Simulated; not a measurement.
# Magnetic state of CuH2PbSO6 (Linarite) from several starts

Wanted: the moments of CuH2PbSO6 (Linarite) and the energy of each order that was tried.

Method: PBEsol with U = 6 eV on Cu d; plane-wave spin-polarised DFT, collinear, default PAW files, self-consistent single point.

## 1. Starting point

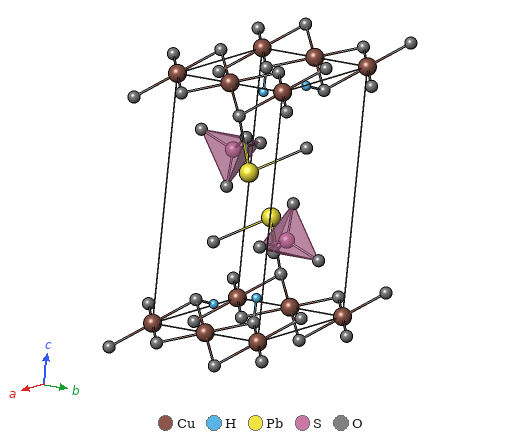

Start, viewed slightly off an axis; copper brown, hydrogen blue, lead yellow, sulfur pink, oxygen grey. Some periodic images of atoms are drawn too.

## 2. Order 1, typed as ferro ++

A self-consistent run from these starting moments shows which magnetic state they lead to.

All moments start parallel, the simplest order.

The input, input.yaml:

```yaml
crystal:
  lattice:
    - [4.683, 0.0, 0.0]
    - [0.0, 5.646, 0.0]
    - [-2.1219564909, 0.0, 9.4466091615]
  atoms:
    - { symbol: Cu, position: [0.0, 0.0, 0.0], spin: 1.0 }
    - { symbol: Cu, position: [0.0, 0.5, 0.0], spin: 1.0 }
    - { symbol: H, position: [0.395, 0.75, 0.9445] }
    - { symbol: H, position: [0.605, 0.25, 0.0555] }
    - { symbol: H, position: [0.744, 0.75, 0.1318] }
    - { symbol: H, position: [0.256, 0.25, 0.8682] }
    - { symbol: Pb, position: [0.9877, 0.75, 0.658] }
    - { symbol: Pb, position: [0.0123, 0.25, 0.342] }
    - { symbol: S, position: [0.444, 0.75, 0.3313] }
    - { symbol: S, position: [0.556, 0.25, 0.6687] }
    - { symbol: O, position: [0.41, 0.75, 0.4746] }
    - { symbol: O, position: [0.59, 0.25, 0.5254] }
    - { symbol: O, position: [0.766, 0.75, 0.3376] }
    - { symbol: O, position: [0.234, 0.25, 0.6624] }
    - { symbol: O, position: [0.6893, 0.4628, 0.7473] }
    - { symbol: O, position: [0.3107, 0.9628, 0.2527] }
    - { symbol: O, position: [0.3107, 0.5372, 0.2527] }
    - { symbol: O, position: [0.6893, 0.0372, 0.7473] }
    - { symbol: O, position: [0.7474, 0.75, 0.0338] }
    - { symbol: O, position: [0.2526, 0.25, 0.9662] }
    - { symbol: O, position: [0.1735, 0.75, 0.9041] }
    - { symbol: O, position: [0.8265, 0.25, 0.0959] }
magnetization:
  spin_polarized: true
kpoints:
  mp_grid: { grid: [6, 6, 4] }
hamiltonian:
  xc: pbesol
  hubbard:
    sites: [{ species: Cu, l: d, u_eff: 6.0 }]
    projectors: ortho-atomic
scf:
  occupations: { method: fermi_dirac, width: 0.05 }
checkpoint:
  write: ground.run
  compress: false
  write_wavefunctions: false
  write_every: 100000
```

The run is started by

```bash
$ dft run input.yaml --threads 32 --pin off --max-ram 92160MiB --backend cuda --events-out ev --progress --plain --runs-dir out --max-vram 78GiB
```

Numbers of over 12 decimals in the logs are rounded to 6 here.

The program printed:

```text
Engine: dft, aarch64-unknown-linux-gnu
Pseudopotentials: kind: paw
Pseudopotential: Cu, paw, valence charge 19, recommended cutoff 420 eV (normal), Cu.paw
Pseudopotential: H, paw, valence charge 1, recommended cutoff 420 eV (normal), H.paw
Pseudopotential: Pb, paw, valence charge 14, recommended cutoff 420 eV (normal), Pb.paw
Pseudopotential: S, paw, valence charge 6, recommended cutoff 420 eV (normal), S.paw
Pseudopotential: O, paw, valence charge 6, recommended cutoff 420 eV (normal), O.paw
Functional definition: PBEsol
  exchange = pbesol_x
  correlation = pbesol_c
concurrent solve slots: 28 of 32 are kept, ahead of what memory takes: no pass of the eigensolver takes more rounds on 28
[...]
Crystal: 22 atoms, lattice volume = 249.770 Å³
Basis set: ecut = 420 eV, 4895 PW (Γ)
Bands: 100, of which v1, the nominal top of the filled ones, is band 77 counted from 1 (76 counted from 0)
Symmetry: 4 space group operations
Space group: P21/m (ITA 11), of the structure as read, at distance tolerance 6.3e-5 Å
Magnetic group: BNS 11.50 (UNI 57), of the structure as read, at distance tolerance 6.3e-5 Å
k-points: 56 of 144
Non-local potential: Cu, projectors of the file, l = 0: 3, l = 1: 2, l = 2: 3, l = 3: 1
Non-local potential: H, projectors of the file, l = 0: 2, l = 1: 1
Non-local potential: Pb, projectors of the file, l = 0: 2, l = 1: 2, l = 2: 2, l = 3: 2
Non-local potential: S, projectors of the file, l = 0: 2, l = 1: 2, l = 2: 2
Non-local potential: O, projectors of the file, l = 0: 2, l = 1: 2, l = 2: 1
PAW form: soft (Blöchl's): semilocal exchange-correlation on the pseudo side does not see the compensation charge
PAW frozen core: Cu, regenerated for the run's functional, and the local potential with it (the file was generated under x = pbe(κ = 0.804, μ = 0.219515), c = pbe(β = 0.066725))
PAW frozen core: Pb, regenerated for the run's functional, and the local potential with it (the file was generated under x = pbe(κ = 0.804, μ = 0.219515), c = pbe(β = 0.066725))
PAW frozen core: S, regenerated for the run's functional, and the local potential with it (the file was generated under x = pbe(κ = 0.804, μ = 0.219515), c = pbe(β = 0.066725))
PAW frozen core: O, regenerated for the run's functional, and the local potential with it (the file was generated under x = pbe(κ = 0.804, μ = 0.219515), c = pbe(β = 0.066725))
PAW one-centre angular grid: Cu, 590 points (default); XC on 64 Gauss nodes
PAW one-centre angular grid: H, 110 points (default); XC on 64 Gauss nodes
PAW one-centre angular grid: Pb, 590 points (default); XC on 64 Gauss nodes
[...]
Initial density: superposition of atomic densities (chi_scale 0.1, normalization cell, long waves kept whole (reshape's long-wave potential 1.74 eV rms))
Starting moments: Σ|m| = 2 μB on 2 of 22 sites
Initial wavefunctions: pseudopotential atomic-orbital guess
[...]
Functional: x = pbesol(κ = 0.804, μ = 0.123457), c = pbesol(β = 0.046)
SCF iter   1: F=—  HF=-45272.774760 eV  |F-HF|=—  |Δ(HF+E_count)|=         —  Δρ=1.17e-1 (↑5.23e-2 ↓1.17e-1)  dr2=1.29e2  dr2_m=4.35e0  M=0.015 μB ∫|m|=0.115 μB  β_m=0.30  ethr=3.10e-3  ⟨swp⟩=6.0  Hψ=48644  notcnv=0  defer=791
preconditioner: auto → Kerker (q_TF=auto, 2.517 Å⁻¹)  [metal: Δε(μ)=0.003 eV  Ē_g=17.347 eV  σ=0.050 eV  W_gap=0.02  n_scr=62 (ndim 8)  ℏωp=27.6 eV  f_vac=0.005  D(μ)=14.27/eV (n_scr^D=138)]
spin=Collinear: Kerker preconditioning applied to the charge; magnetization (m = ρ↑ − ρ↓) channel mixes plain (no charge-response kernel on spin).
SCF iter   2: F=—  HF=-45258.413675 eV  |F-HF|=—  |Δ(HF+E_count)|=    1.44e1  Δρ=6.96e-2 (↑3.37e-2 ↓6.96e-2)  dr2=7.83e1  dr2_m=2.11e0  M=0.015 μB ∫|m|=0.105 μB  β_m=0.30  ethr=3.10e-3  ⟨swp⟩=3.0  Hψ=23057  notcnv=0  defer=1713
[...]
SCF iter   9: F=—  HF=-45243.576502 eV  |F-HF|=—  |Δ(HF+E_count)|=   2.08e-1  Δρ=9.32e-3 (↑7.10e-3 ↓9.32e-3)  dr2=7.66e-1  dr2_m=6.39e-3  M=2.000 μB ∫|m|=2.118 μB  β_m=0.30  ethr=6.34e-4  ⟨swp⟩=2.0  Hψ=15934  notcnv=0  defer=1760
Mixer restart at iter 9: flushing history
spin-set hold released at iteration 9 (site moments contracting): the magnetisation degrees of freedom join the quasi-Newton model from the next iteration; the mixer history was flushed
SCF iter  10: F=—  HF=-45243.659738 eV  |F-HF|=—  |Δ(HF+E_count)|=   8.32e-2  Δρ=4.40e-3 (↑4.40e-3 ↓3.20e-3)  dr2=4.39e-1  dr2_m=2.07e-3  M=2.000 μB ∫|m|=2.129 μB  β_m=0.57  ethr=4.98e-4  ⟨swp⟩=1.5  Hψ=11124  notcnv=0  defer=1762
SCF iter  11: F=—  HF=-45243.804100 eV  |F-HF|=—  |Δ(HF+E_count)|=   1.44e-1  Δρ=4.44e-3 (↑4.44e-3 ↓2.64e-3)  dr2=3.06e-1  dr2_m=3.02e-3  M=2.000 μB ∫|m|=2.139 μB  β_m=0.60  ethr=2.85e-4  ⟨swp⟩=2.0  Hψ=17465  notcnv=0  defer=1762
SCF iter  12: F=—  HF=-45243.810403 eV  |F-HF|=—  |Δ(HF+E_count)|=   6.30e-3  Δρ=4.74e-3 (↑1.21e-3 ↓4.74e-3)  dr2=2.00e-1  dr2_m=1.12e-2  M=2.000 μB ∫|m|=2.144 μB  β_m=0.80  ethr=1.99e-4  ⟨swp⟩=2.0  Hψ=15888  notcnv=0  defer=1766
SCF iter  13: F=—  HF=-45243.784890 eV  |F-HF|=—  |Δ(HF+E_count)|=   2.55e-2  Δρ=1.42e-3 (↑1.42e-3 ↓1.42e-3)  dr2=8.55e-2  dr2_m=2.50e-5  M=2.000 μB ∫|m|=2.136 μB  β_m=0.79  ethr=1.30e-4  ⟨swp⟩=2.0  Hψ=15752  notcnv=0  defer=1769
SCF iter  14: F=—  HF=-45243.771928 eV  |F-HF|=—  |Δ(HF+E_count)|=   1.30e-2  Δρ=2.02e-3 (↑7.75e-4 ↓2.02e-3)  dr2=5.13e-2  dr2_m=1.54e-3  M=2.000 μB ∫|m|=2.132 μB  β_m=0.89  ethr=5.55e-5  ⟨swp⟩=2.1  Hψ=15191  notcnv=0  defer=1769
[...]
SCF iter  21: F=—  HF=-45243.759689 eV  |F-HF|=—  |Δ(HF+E_count)|=   5.99e-7  Δρ=7.33e-6 (↑6.70e-6 ↓7.33e-6)  dr2=5.85e-7  dr2_m=6.19e-9  M=2.000 μB ∫|m|=2.134 μB  β_m=0.94  ethr=1.46e-9  ⟨swp⟩=3.0  Hψ=19919  notcnv=0  defer=1770
SCF iter  22: F=—  HF=-45243.759690 eV  |F-HF|=—  |Δ(HF+E_count)|=   2.31e-7  Δρ=8.04e-6 (↑5.69e-6 ↓8.04e-6)  dr2=3.61e-7  dr2_m=1.07e-8  M=2.000 μB ∫|m|=2.134 μB  β_m=0.83  ethr=3.80e-10  ⟨swp⟩=2.9  Hψ=16883  notcnv=0  defer=1770
SCF iter  23: F=-45243.759689 eV  HF=-45243.759689 eV  |F-HF|=4.20e-9  |Δ(HF+E_count)|=   3.15e-8  Δρ=1.59e-6 (↑1.40e-6 ↓1.59e-6)  dr2=1.69e-8  dr2_m=2.35e-9  M=2.000 μB ∫|m|=2.134 μB  ethr=6.49e-11  ⟨swp⟩=2.0  Hψ=30537  notcnv=0
SCF 1 converged in 23 iterations: F = -45243.759689 eV  dr2 = 1.69e-8
  greatest PAW one-centre occupation: 1.000 electrons in one spin orbital (limit 2), on the Cu atom at site 1 (counted from 0), in its partial waves of l = 0
SCF converged after 23 iterations
Magnetization: 2.0000 μB (78.0000 up, 76.0000 down)
Absolute magnetization: 2.1054 μB (∫|ρ↑−ρ↓|, with the PAW one-centre terms)
Spin contamination: 0.0020 ħ² per cell (⟨S²⟩ above its minimum at these occupations)
Per-site moments (μB) at R_I (Å): [(0.664449, 0.790067), (0.664449, 0.790067), (-0.000278924, 0.422911), (-0.000278924, 0.422911), (-0.000114894, 0.392887), (-0.000114894, 0.392887), (0.00160221, 0.969662), (0.00160221, 0.969662), (-5.786942766867903e-5, 0.590199), (-5.7869427668676654e-5, 0.590199), (0.000299862, 0.590199), (0.000299862, 0.590199), (0.000401096, 0.616994), (0.000401096, 0.616994), (0.00032138, 0.6124071 [...]
Free energy (F): -45243.759689 eV
Harris-Foulkes:  -45243.759689 eV  (|F-HF|=4.20e-9)
Internal energy: -45243.759689 eV  (E = F + TS)
E sigma→0 (E₀):  -45243.759689 eV
Entropy (-TS):   -0.000000 eV (-0.000 meV/atom)
Fermi energy:    6.873860 eV
--- Per-component energies (eV) ---
  E_band       = -1538.839698
  E_kinetic    = 3571.268393
  E_local      = -20792.065873  (includes V_loc(G=0)·N_el)
  E_nonlocal   = 2129.997636
  E_hartree    = 8720.106325
  E_xc         = -1717.644949
  E_vxc        = -1838.108700  (∫ρ·V_xc dr)
  E_hubbard    = 1.659930  (on-site DFT+U / exact-exchange correction)
  E_vhub       = -52.709523  (the Hubbard potential's part of the band-sum identity)
  E_paw        = -26758.118570  (= ΣΔE_a)
  E_vpaw       = -1997.455714  (= ΣTr[D̂ρ^β])
  E_aug_tail   = 0.025918  (compensation charges beyond the density's cutoff)
  E_ewald      = -10400.072491
  E_core_change = 1.083991  (= ΣΔE_core)
  E_smearing   = -0.000000  (= −TS)
  E_closure    = -0.000000  (closes the sum)
  Σ components = -45243.759689   (vs F -45243.759689, Δ=0.00e0)
Occupation matrices written to <dir>
```

Elapsed: 5.5 s, on 1 × NVIDIA GB200 with 32 threads of Arm Neoverse V2, shared host; peak memory 1.4 GiB; 78 s of CPU time.

Reading the cycles: dr2 is the Hartree energy of the density residual (eV), the measure of convergence; HF is the Harris–Foulkes estimate of the energy, which meets the free energy F at convergence.

Site moment by atom:

| atom | site moment (μB) |
| --- | --- |
| Cu1 | 0.664 |
| Cu2 | 0.664 |
| H3 | 0.000 |
| H4 | 0.000 |
| H5 | 0.000 |
| H6 | 0.000 |
| Pb7 | 0.002 |
| Pb8 | 0.002 |
| S9 | 0.000 |
| S10 | 0.000 |
| O11 | 0.000 |
| O12 | 0.000 |
| O13 | 0.000 |
| O14 | 0.000 |
| O15 | 0.000 |
| O16 | 0.000 |
| O17 | 0.000 |
| O18 | 0.000 |
| O19 | 0.062 |
| O20 | 0.062 |
| O21 | 0.072 |
| O22 | 0.072 |

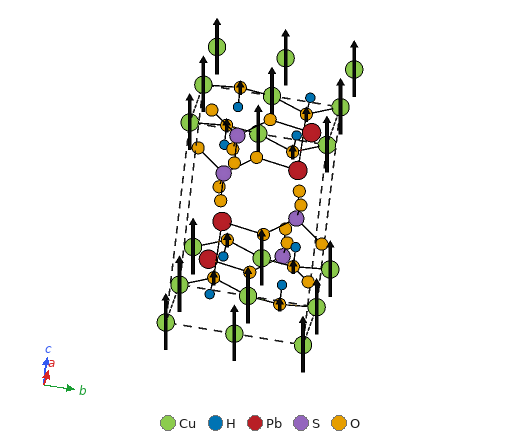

Site moment as arrows, the longest 0.664 μB. Up and down stand for the sign. Arrows give size and sign along the axis of quantisation, drawn up and down the page. Each arrow also spans its atom, so small moments look longer than they are. Bonds to atoms that aren't drawn are left out. 2×1×1 cells are drawn. Some periodic images of atoms are drawn too.

The run ends ferromagnetic, with moments up to 0.664 μB.

## 3. Start 2: antiferro +−

Now an order with opposed moments, at the same cutoff and smearing.

To compare like with like, the orbital state of the lowest run so far is carried over.

Edit input.yaml of step 2 so:

```diff
@@ -7,3 +7,3 @@
     - { symbol: Cu, position: [0.0, 0.0, 0.0], spin: 1.0 }
-    - { symbol: Cu, position: [0.0, 0.5, 0.0], spin: 1.0 }
+    - { symbol: Cu, position: [0.0, 0.5, 0.0], spin: -1.0 }
     - { symbol: H, position: [0.395, 0.75, 0.9445] }
@@ -35,3 +35,34 @@
   hubbard:
-    sites: [{ species: Cu, l: d, u_eff: 6.0 }]
+    occupation_matrices:
+      a0_more:
+        matrix:
+          - [0.9941, 0.0035, -0.0018, -0.0014, 0.0022]
+          - [0.0035, 0.9945, 0.002, 0.0013, -0.0011]
+          - [-0.0018, 0.002, 0.9963, -0.001, -0.0004]
+          - [-0.0014, 0.0013, -0.001, 0.9973, 0.0004]
+          - [0.0022, -0.0011, -0.0004, 0.0004, 0.9939]
+      a0_less:
+        matrix:
+          - [0.9755, -0.0057, 0.0461, 0.0035, 0.094]
+          - [-0.0057, 0.989, 0.0279, 0.0042, 0.0474]
+          - [0.0461, 0.0279, 0.8686, -0.0145, -0.2431]
+          - [0.0035, 0.0042, -0.0145, 0.9958, -0.025]
+          - [0.094, 0.0474, -0.2431, -0.025, 0.5321]
+      a1_more:
+        matrix:
+          - [0.9941, 0.0035, 0.0018, -0.0014, -0.0022]
+          - [0.0035, 0.9945, -0.002, 0.0013, 0.0011]
+          - [0.0018, -0.002, 0.9963, 0.001, -0.0004]
+          - [-0.0014, 0.0013, 0.001, 0.9973, -0.0004]
+          - [-0.0022, 0.0011, -0.0004, -0.0004, 0.9939]
+      a1_less:
+        matrix:
+          - [0.9755, -0.0057, -0.0461, 0.0035, -0.094]
+          - [-0.0057, 0.989, -0.0279, 0.0042, -0.0474]
+          - [-0.0461, -0.0279, 0.8686, 0.0145, -0.2431]
+          - [0.0035, 0.0042, 0.0145, 0.9958, 0.025]
+          - [-0.094, -0.0474, -0.2431, 0.025, 0.5321]
+    sites:
+      - { site: 0, l: d, u_eff: 6.0, starting_ns: [{ spin: up, occupation_matrix: a0_more }, { spin: down, occupation_matrix: a0_less }] }
+      - { site: 1, l: d, u_eff: 6.0, starting_ns: [{ spin: up, occupation_matrix: a1_less }, { spin: down, occupation_matrix: a1_more }] }
     projectors: ortho-atomic
@@ -39,2 +70,3 @@
   occupations: { method: fermi_dirac, width: 0.05 }
+  lower_state_search: "off"
 checkpoint:
```

The program printed:

```text
[...]
Crystal: 22 atoms, lattice volume = 249.770 Å³
Basis set: ecut = 420 eV, 4895 PW (Γ)
Bands: 100, of which v1, the nominal top of the filled ones, is band 77 counted from 1 (76 counted from 0)
Symmetry: 2 space group operations
[...]
k-points: 76 of 144
[...]
Starting moments: Σ|m| = 2 μB on 2 of 22 sites
Starting magnetic order: altermagnet, d-wave, bulk spin-momentum locking; spin-degenerate plane through Γ normal to [0 1 0] of the run's lattice
[...]
SCF iter   1: F=—  HF=-45270.779459 eV  |F-HF|=—  |Δ(HF+E_count)|=         —  Δρ=9.07e-2 (↑9.07e-2 ↓9.07e-2)  dr2=1.29e2  dr2_m=4.34e0  M=-0.000 μB ∫|m|=0.096 μB  β_m=0.30  ethr=3.10e-3  ⟨swp⟩=6.0  Hψ=66001  notcnv=0  defer=1111
[...]
SCF iter   2: F=—  HF=-45256.285981 eV  |F-HF|=—  |Δ(HF+E_count)|=    1.45e1  Δρ=5.46e-2 (↑5.46e-2 ↓5.46e-2)  dr2=7.83e1  dr2_m=2.10e0  M=0.000 μB ∫|m|=0.089 μB  β_m=0.30  ethr=3.10e-3  ⟨swp⟩=3.0  Hψ=31332  notcnv=0  defer=2310
[...]
SCF iter  14: F=—  HF=-45243.709626 eV  |F-HF|=—  |Δ(HF+E_count)|=   2.67e-3  Δρ=1.18e-3 (↑1.18e-3 ↓1.18e-3)  dr2=9.23e-3  dr2_m=6.92e-5  M=0.000 μB ∫|m|=1.805 μB  β_m=0.30  ethr=2.82e-5  ⟨swp⟩=2.0  Hψ=19902  notcnv=0  defer=2402
[...]
SCF iter  15: F=—  HF=-45243.722862 eV  |F-HF|=—  |Δ(HF+E_count)|=   1.32e-2  Δρ=7.10e-4 (↑7.10e-4 ↓7.10e-4)  dr2=5.70e-3  dr2_m=2.99e-4  M=-0.000 μB ∫|m|=1.815 μB  β_m=0.65  ethr=5.99e-6  ⟨swp⟩=2.0  Hψ=22164  notcnv=0  defer=2402
[...]
SCF iter  28: F=-45243.745183 eV  HF=-45243.745183 eV  |F-HF|=6.62e-9  |Δ(HF+E_count)|=   7.24e-9  Δρ=9.62e-7 (↑9.62e-7 ↓7.14e-7)  dr2=1.03e-8  dr2_m=5.48e-10  M=0.000 μB ∫|m|=1.834 μB  β_m=1.00  ethr=3.16e-11  ⟨swp⟩=1.0  Hψ=34314  notcnv=0
[...]
SCF iter  29: F=-45243.745183 eV  HF=-45243.745183 eV  |F-HF|=5.26e-8  |Δ(HF+E_count)|=   1.31e-8  Δρ=1.85e-6 (↑1.61e-6 ↓1.85e-6)  dr2=5.51e-8  dr2_m=3.45e-10  M=-0.000 μB ∫|m|=1.834 μB  ethr=6.66e-12  ⟨swp⟩=1.5  Hψ=46140  notcnv=0
SCF 1 converged in 29 iterations: F = -45243.745183 eV  dr2 = 5.51e-8
[...]
SCF converged after 29 iterations
an eigenvalue changed by more than its tolerance at an iteration that met the thresholds in force, so the SCF went on 2 times, its first undamped step at iteration 28: the last check found none over its tolerance
Magnetization: -0.0000 μB (77.0000 up, 77.0000 down)
Absolute magnetization: 1.8260 μB (∫|ρ↑−ρ↓|, with the PAW one-centre terms)
[...]
Per-site moments (μB) at R_I (Å): [(0.665043, 0.790067), (-0.665051, 0.790067), (1.749953180272024e-8, 0.422911), (1.749953184815782e-8, 0.422911), (1.5861569123459113e-8, 0.392887), (1.5861569117685916e-8, 0.392887), (2.7341763031810813e-8, 0.969662), (2.7341763007198875e-8, 0.969662), (6.945165229112158e-10, 0.590199), (6.945165015019535e-10, 0.590199), (5.770460603182604e-9, 0.590199), (5.77046064941532e-9, 0.590199), (1.3547162452812968e-8, 0.616994), (1.3547162438805977e-8, 0.616994), (0.000416724, 0.612407),  [...]
Free energy (F): -45243.745183 eV
[...]
Internal energy: -45243.745183 eV  (E = F + TS)
E sigma→0 (E₀):  -45243.745183 eV
Fermi energy:    6.764249 eV
[...]
--- Specified on-site occupations, and those of the state reported ---
  electrons in the specified blocks: 18.6742 specified, 18.6707 found
  site 1 (l=d) ↑: largest change of an orbital's occupation 0.0063; electrons 4.3610 specified, 4.3596 found; spectral distance 0.0028
  site 0 (l=d) ↓: largest change of an orbital's occupation 0.0063; electrons 4.3610 specified, 4.3596 found; spectral distance 0.0028
[...]
Occupation matrices written to <dir>
```

Elapsed: 8.6 s, on 1 × NVIDIA GB200 with 32 threads; peak memory 1.6 GiB; 1.8 min of CPU time.

Site moment by atom:

```csv
atom,site moment (μB)
Cu1,0.665
Cu2,-0.665
H3,0.000
H4,0.000
H5,0.000
H6,0.000
Pb7,0.000
Pb8,0.000
S9,0.000
S10,0.000
O11,0.000
O12,0.000
O13,0.000
O14,0.000
O15,0.000
O16,0.000
O17,0.000
O18,0.000
O19,0.000
O20,0.000
O21,0.000
O22,0.000
```

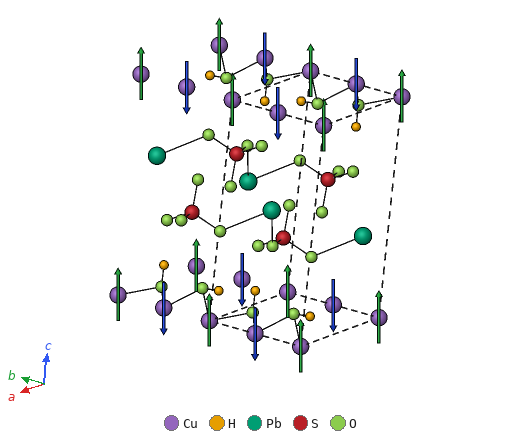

Site moment as arrows, the longest 0.665 μB. Up and down stand for the sign. Arrows give size and sign along the axis of quantisation, drawn up and down the page. The two directions have two colours. Bonds to atoms that aren't drawn are left out. 1×2×1 cells are drawn. Some periodic images of atoms are drawn too.

The run ends antiferromagnetic, with moments up to 0.665 μB, 0.659 meV an atom above the first run in free energy.

## 4. Ranking

Lowest of the starts tried; no proof of the ground state. Ranking, by row:

```csv
typed order,final state,order kept,energy over the lowest (meV an atom),energy (meV a magnetic atom),largest moment (μB),net moment (μB a cell),atoms
ferro ++,ferromagnetic,yes,0,0,0.664,2,22
antiferro +-,antiferromagnetic,yes,0.659,7.253,0.665,0,22
```

## 5. Summary of results

```json
{"lowest state found": "ferromagnetic (typed ferro ++)", "largest site moment in that state": "0.664 μB", "net moment a cell in that state": "2 μB", "next state": "antiferromagnetic, 7.25 meV a magnetic atom higher"}
```

In words: Of the runs that finished, the ferromagnetic state from the start «ferro ++» lies lowest, with moments up to 0.664 μB, 7.3 meV a magnetic atom below the next, an antiferromagnetic state. The moments on Cu change by no more than 1 % between the orders, so they keep their size. A coupling run on the lowest state with moments reads a negative rotation (-6.0 meV a cell at q = (-0.50, 0.33, -0.50) of its cell, a point of a coarse mesh), so another order, collinear or not, may lie lower; for orders in the ranking the self-consistent energies outweigh this reading.

**Limits.** Only 2 distinct end states were reached, which is no proof of the ground state: further patterns and wavevectors are not in the ranking. The cell is a database entry; whether it is the phase that this substance takes at low temperature was not checked, so the results belong to this structure alone.

[Logs and program files are shortened in this print: banners, set-up blocks, solver, clock and traceback lines can be left out without a mark of their own.]

[Logs are printed without paths, hosts, clocks, repeated set-up lines and the standing remarks that a program may print on its own settings, such as how far it seeks lower states.]

[Hosts, paths, dates, database ids (printed as entryN), source tags and the programs' standing remarks are cut or masked in the printed files.]

[Where a cell is said to come from a database of computed structures, the database is the Materials Project.]
